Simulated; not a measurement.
**A Fermi-surface study of Hf₂CuSb₃ (P-4m2)**

```
Hf Cu Sb
1.0
     3.92160    0.00000    0.00000
     0.00000    3.92160    0.00000
     0.00000    0.00000    8.59470
Hf Cu Sb
2 1 3
Direct
  0.00000 0.50000 0.73400
  0.50000 0.00000 0.26600
  0.00000 0.00000 0.00000
  0.50000 0.50000 0.00000
  0.00000 0.50000 0.38200
  0.50000 0.00000 0.61800
```

Level of theory: DFT LDA, scalar-relativistic, plane waves, PAW; levels and slopes on a dense k mesh at the converged density. No spin polarisation. k mesh for the levels: 28×28×14. Cell and positions as given, without relaxation (residual pressure −7 GPa, largest force 0.4 eV/Å).

### 1. The sheets

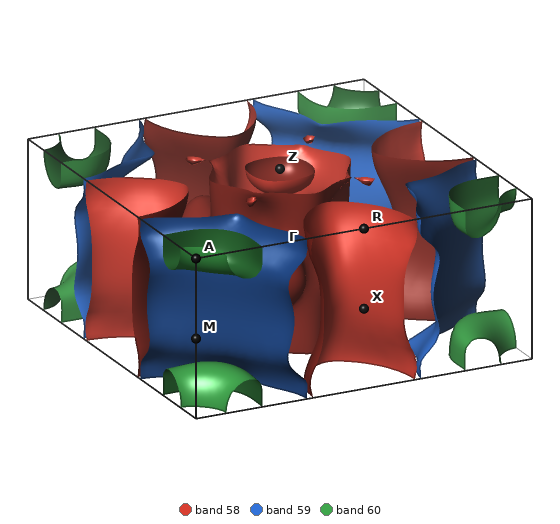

Fermi surface of this crystal. Each colour is one band. The brighter face of a sheet looks towards empty states.

What does each sheet look like, and where are the electron and hole pockets?

Answer. Three bands cross the Fermi level. Band 57 ends within 12 meV of the level without crossing it.

Band 58: one electron pocket centred at Z (0.53 % of the zone), three open hole tubes parallel to Γ–Z and specks under 0.04 % of the zone, which the mesh doesn't resolve and which may come from the interpolation.
Band 59: one open electron tube parallel to Γ–Z.
Band 60: one electron pocket in a ring or shell around A (4.0 % of the zone).
A pocket cut by a face of the zone is counted once with the part on the opposite face.

What does the calculation give for N(E_F) and the Drude plasma frequency?

Answer. The density of states at the Fermi level is 3.4 states/eV per primitive cell. The intraband plasma frequencies along the cartesian axes x, y and z of the cell as given are 4.1, 4.1 and 2.3 eV.

### 2. Weight on the atoms

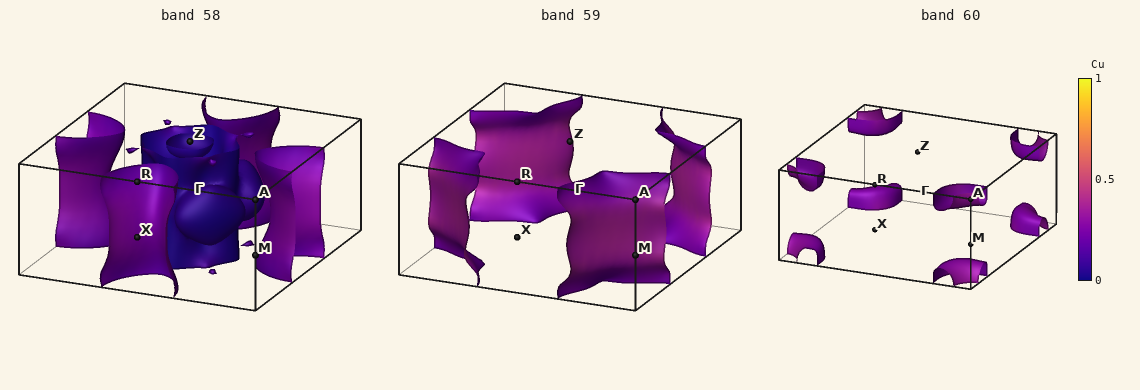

Fermi surface of this crystal, coloured by the weight of the states on Cu (Voronoi cells).

On which elements do the states at the Fermi level lie?

Answer. Band 58: Hf (46 %), Sb (41 %) and Cu (13 %). Band 59: Hf (50 %), Cu (28 %) and Sb (22 %). Band 60: Hf (53 %), Cu (28 %) and Sb (19 %).

### 3. Cuts and bands

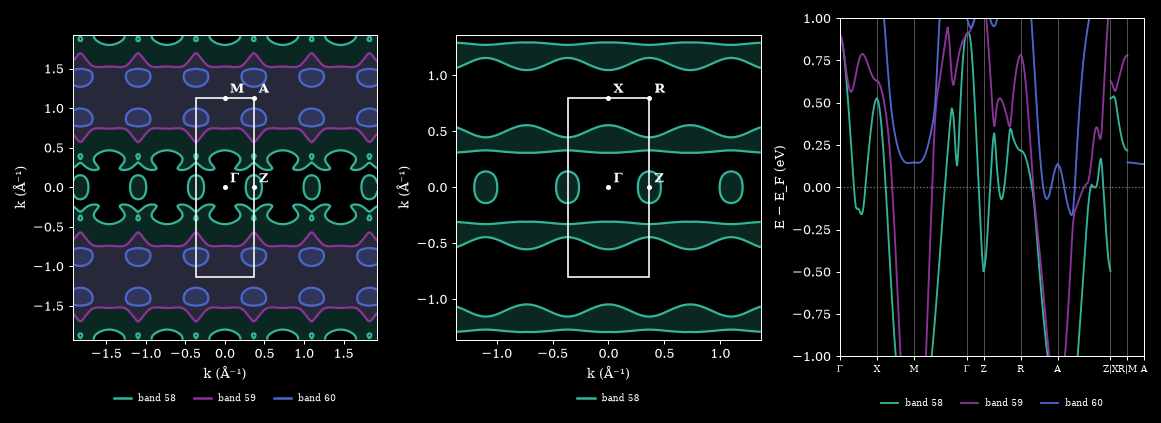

This crystal: cuts through the Fermi surface in the plane through Γ, Z and M and the plane through Γ, Z and R, filled states shaded, and the bands that cross the Fermi level.

For each band, read its level at the labelled points (eV from the Fermi level).

Answer.
```csv
band,Γ,Z,M,A,R,X
band 58,+0.91,−0.50,below,below,+0.22,+0.53
band 59,+0.91,above,below,below,+0.78,+0.63
band 60,above,above,+0.15,+0.14,above,above
```

Negative values are filled states; "above" and "below" lie outside the plotted window.

Spin-orbit coupling is left out; with Hf and Sb it can split, shift or remove sheets. A band edge lies within 0.03 eV of the Fermi level, so pockets and density of states there aren't settled. Necks and pockets thinner than about two mesh steps aren't resolved, so separate pockets may in truth be joined.

Cost: 16 min on 2 threads of Arm Neoverse N1, with other jobs on the host, peak memory 3.2 GiB.
